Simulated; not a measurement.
# How the atoms of ZrB₂ vibrate

ZrB₂ (space group P6/mmm, No. 191); a = 3.145 Å and c = 3.508 Å. Drawn are three of the zone-centre modes. The arrows give direction and relative size of each atom's displacement. Modes computed with PBE+D3(BJ) by linear response, at the computed lattice constants.

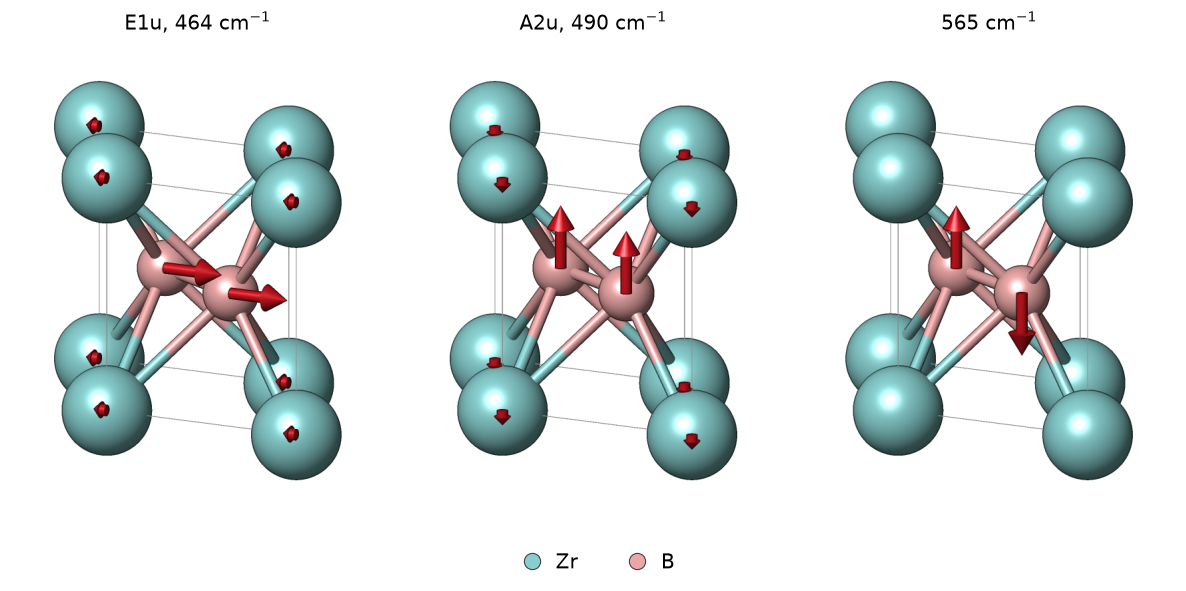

- The E1u mode at 464 cm⁻¹ is twofold, so the motion can also point elsewhere; in it B has 81 % of the kinetic energy.
- The A2u mode at 490 cm⁻¹: B has 81 % of the kinetic energy.
- The mode at 565 cm⁻¹: only B atoms move.

Measured cost: 7.3 s on 8 threads of AMD EPYC 9R45 (Zen 5), shared host (DFPT phonons, PBE+D3(BJ), ZrB2, 3 atoms, k-mesh 18×18×14, cutoff 420 eV).
